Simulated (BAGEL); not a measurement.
# C5H8 (1,1-dimethylallene): HF/3-21G (density fitting with cc-pvqz-jkfit)

Aim: the energy change on altering one bond length of C5H8 (1,1-dimethylallene) at HF/3-21G (density fitting with cc-pvqz-jkfit), from 2 runs. 

Program for the calculation: BAGEL 1.2.2.

1 further run of the same task is left out (it didn't finish).

**What was measured.**

NIST CCCBDB quotes, for the gas: dipole moment 0.55 D.

The runs below are set against these values where they give the same quantity.

### Step 1. Starting point

C5H8: 13 atoms, total charge 0, spin state singlet. SMILES: `C=C=C(C)C`. Geometry: relaxed at PBE0-D4/def2-TZVP.

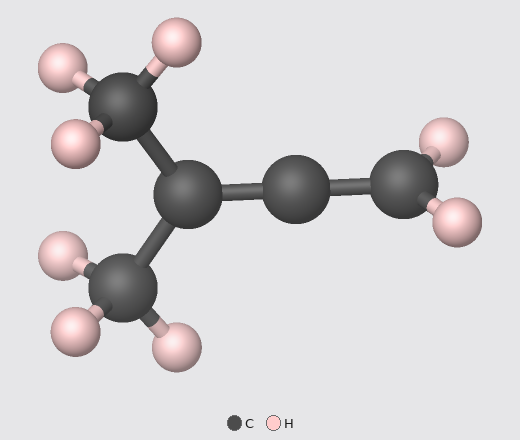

The structure, seen from a chosen angle (carbon dark grey, hydrogen pink).

### Step 2. The energy at HF/3-21G (density fitting with cc-pvqz-jkfit)

Input file calc.json:

```json
{ "bagel": [

{
  "title": "molecule",
  "basis": "3-21g",
  "df_basis": "cc-pvqz-jkfit",
  "angstrom": true,
  "geometry": [
    { "atom": "C", "xyz": [      -1.820820,       0.665170,      -1.416290 ] },
    { "atom": "C", "xyz": [      -0.833910,       0.304840,      -0.648500 ] },
    { "atom": "C", "xyz": [       0.155090,      -0.056520,       0.120770 ] },
    { "atom": "C", "xyz": [       0.831080,       0.916070,       1.043000 ] },
    { "atom": "C", "xyz": [       0.672960,      -1.465510,       0.126930 ] },
    { "atom": "H", "xyz": [      -2.851840,       0.603780,      -1.080100 ] },
    { "atom": "H", "xyz": [      -1.649170,       1.040300,      -2.421080 ] },
    { "atom": "H", "xyz": [       0.757220,       0.573430,       2.080400 ] },
    { "atom": "H", "xyz": [       0.391020,       1.910190,       0.974110 ] },
    { "atom": "H", "xyz": [       1.897460,       0.989890,       0.805400 ] },
    { "atom": "H", "xyz": [       0.590230,      -1.898640,       1.129240 ] },
    { "atom": "H", "xyz": [       1.733980,      -1.483800,      -0.143160 ] },
    { "atom": "H", "xyz": [       0.126690,      -2.099200,      -0.570700 ] }
  ]
},

{ "title": "hf" },

{ "title": "print", "file": "orbitals.molden", "orbitals": true }

]}
```

Started as:

```
$ BAGEL_NUM_THREADS=1 BAGEL calc.json > calc.out
```

Log:

```text
* using 1 threads per process

  ===============================================================
  ===============================================================

  *** Geometry ***

  { "atom" : "C", "xyz" : [     -3.440851,      1.256989,     -2.676400 ] },
  { "atom" : "C", "xyz" : [     -1.575862,      0.576064,     -1.225487 ] },
  { "atom" : "C", "xyz" : [      0.293078,     -0.106807,      0.228222 ] },
  { "atom" : "C", "xyz" : [      1.570514,      1.731121,      1.970984 ] },
  { "atom" : "C", "xyz" : [      1.271710,     -2.769413,      0.239863 ] },
  { "atom" : "H", "xyz" : [     -5.389197,      1.140979,     -2.041093 ] },
  { "atom" : "H", "xyz" : [     -3.116480,      1.965882,     -4.575178 ] },
  { "atom" : "H", "xyz" : [      1.430938,      1.083626,      3.931386 ] },
  { "atom" : "H", "xyz" : [      0.738921,      3.609736,      1.840801 ] },
  { "atom" : "H", "xyz" : [      3.585680,      1.870621,      1.521985 ] },
  { "atom" : "H", "xyz" : [      1.115373,     -3.587910,      2.133954 ] },
  { "atom" : "H", "xyz" : [      3.276747,     -2.803976,     -0.270533 ] },
  { "atom" : "H", "xyz" : [      0.239409,     -3.966913,     -1.078467 ] },

  Number of auxiliary basis functions:      938

  Since a DF basis is specified, we compute 2- and 3-index integrals:
    o Being stored without compression. Storage requirement is 0.028 GB

  Number of basis functions:       61
  Number of electrons      :       38

    * METHOD: MOLECULE                             0.98

  *** RHF ***

  === Nuclear Repulsion ===
   157.9181337097

      * DIIS with orbital gradients will be used.

  === RHF iteration (3-21g) ===
      0       -192.77407979          0.01599472           0.10
      1       -192.85581383          0.00374981           0.10
      2       -192.86190389          0.00133145           0.10
      3       -192.86253712          0.00020043           0.10
      4       -192.86255398          0.00007493           0.11
      5       -192.86255656          0.00001449           0.10
      6       -192.86255671          0.00000603           0.10
      7       -192.86255674          0.00000270           0.10
      8       -192.86255674          0.00000055           0.10
      9       -192.86255674          0.00000020           0.11
     10       -192.86255674          0.00000007           0.10
     11       -192.86255674          0.00000003           0.10
     12       -192.86255674          0.00000001           0.10
    * SCF iteration converged.

    * Permanent dipole moment:
           (   -0.170907,     0.062491,    -0.132831) a.u.

    * METHOD: HF                                   1.57

    * METHOD: PRINT                                0.01

  ===============================================================
```

Wall time 2.7 s (1 thread of Arm Neoverse V1, shared host); peak memory 0.14 GiB.

### Step 3. The distorted shape, same level

Input file calc.json:

```json
{ "bagel" : [

{
  "title" : "molecule",
  "basis" : "3-21g",
  "df_basis" : "cc-pvqz-jkfit",
  "angstrom" : true,
  "geometry" : [
    { "atom" : "C", "xyz" : [      -2.673888,       0.606116,      -1.226218 ] },
    { "atom" : "C", "xyz" : [      -1.686978,       0.245786,      -0.458428 ] },
    { "atom" : "C", "xyz" : [      -0.697978,      -0.115574,       0.310842 ] },
    { "atom" : "C", "xyz" : [      -0.021988,       0.857016,       1.233072 ] },
    { "atom" : "C", "xyz" : [      -0.180108,      -1.524564,       0.317002 ] },
    { "atom" : "H", "xyz" : [      -3.704908,       0.544726,      -0.890028 ] },
    { "atom" : "H", "xyz" : [      -2.502238,       0.981246,      -2.231008 ] },
    { "atom" : "H", "xyz" : [      -0.095848,       0.514376,       2.270472 ] },
    { "atom" : "H", "xyz" : [      -0.462048,       1.851136,       1.164182 ] },
    { "atom" : "H", "xyz" : [       1.897460,       0.989890,       0.805400 ] },
    { "atom" : "H", "xyz" : [      -0.262838,      -1.957694,       1.319312 ] },
    { "atom" : "H", "xyz" : [       0.880912,      -1.542854,       0.046912 ] },
    { "atom" : "H", "xyz" : [      -0.726378,      -2.158254,      -0.380628 ] }
  ]
},

{ "title" : "hf" },

{ "title" : "print", "file" : "orbitals.molden", "orbitals" : true }

]}
```

Started as:

```
$ BAGEL_NUM_THREADS=1 BAGEL calc.json > calc.out
```

Log:

```text
* using 1 threads per process

  ===============================================================
  ===============================================================

  *** Geometry ***

  { "atom" : "C", "xyz" : [     -5.052916,      1.145393,     -2.317216 ] },
  { "atom" : "C", "xyz" : [     -3.187926,      0.464468,     -0.866303 ] },
  { "atom" : "C", "xyz" : [     -1.318987,     -0.218403,      0.587406 ] },
  { "atom" : "C", "xyz" : [     -0.041551,      1.619526,      2.330168 ] },
  { "atom" : "C", "xyz" : [     -0.340355,     -2.881008,      0.599047 ] },
  { "atom" : "H", "xyz" : [     -7.001261,      1.029383,     -1.681909 ] },
  { "atom" : "H", "xyz" : [     -4.728545,      1.854286,     -4.215994 ] },
  { "atom" : "H", "xyz" : [     -0.181126,      0.972030,      4.290570 ] },
  { "atom" : "H", "xyz" : [     -0.873144,      3.498140,      2.199985 ] },
  { "atom" : "H", "xyz" : [      3.585680,      1.870621,      1.521985 ] },
  { "atom" : "H", "xyz" : [     -0.496692,     -3.699505,      2.493138 ] },
  { "atom" : "H", "xyz" : [      1.664682,     -2.915572,      0.088651 ] },
  { "atom" : "H", "xyz" : [     -1.372655,     -4.078509,     -0.719283 ] },

  Number of auxiliary basis functions:      938

  Since a DF basis is specified, we compute 2- and 3-index integrals:
    o Being stored without compression. Storage requirement is 0.028 GB

  Number of basis functions:       61
  Number of electrons      :       38

    * METHOD: MOLECULE                             1.04

  *** RHF ***

  === Nuclear Repulsion ===
   155.5621390681

      * DIIS with orbital gradients will be used.

  === RHF iteration (3-21g) ===
      0       -192.62639650          0.01578652           0.11
      1       -192.71126388          0.00451001           0.11
      2       -192.71957949          0.00188906           0.10
      3       -192.72095016          0.00043705           0.11
      4       -192.72103385          0.00013513           0.11
      5       -192.72104795          0.00003392           0.11
      6       -192.72104868          0.00001557           0.11
      7       -192.72104881          0.00000454           0.11
      8       -192.72104882          0.00000110           0.11
      9       -192.72104882          0.00000056           0.11
     10       -192.72104882          0.00000019           0.10
     11       -192.72104882          0.00000007           0.11
     12       -192.72104882          0.00000002           0.11
     13       -192.72104882          0.00000001           0.11
    * SCF iteration converged.

    * Permanent dipole moment:
           (    0.479610,     0.131048,    -0.089297) a.u.

    * METHOD: HF                                   1.71

    * METHOD: PRINT                                0.01

  ===============================================================
```

It took 2.9 s on 1 thread of Arm Neoverse V1, shared host; peak memory 0.14 GiB.

### Step 4. Results

At HF/3-21G (density fitting with cc-pvqz-jkfit):

```
                                                          quantity          value
                                         first shape: total energy  -192.86256 Eh
                                        first shape: dipole moment         0.57 D
                                          first shape: HOMO energy       -9.29 eV
                                          first shape: LUMO energy        5.15 eV
                                        first shape: HOMO–LUMO gap       14.44 eV
                                     distorted shape: total energy  -192.72105 Eh
                                    distorted shape: dipole moment         1.28 D
                                      distorted shape: HOMO energy       -8.86 eV
                                      distorted shape: LUMO energy        2.34 eV
                                    distorted shape: HOMO–LUMO gap       11.20 eV
energy change with the C4–H10 bond stretched from 1.095 to 1.971 Å       3.851 eV
```

In words: With the C4–H10 bond stretched from 1.095 to 1.971 Å the energy rises by 3.85 eV (372 kJ/mol). The first shape isn't relaxed at this level, so the change isn't measured from a minimum. A restricted reference can't describe the breaking bond well at this length. The measured dipole moment is 0.55 D (NIST CCCBDB); the computed value is 0.02 D (4 %) too high.
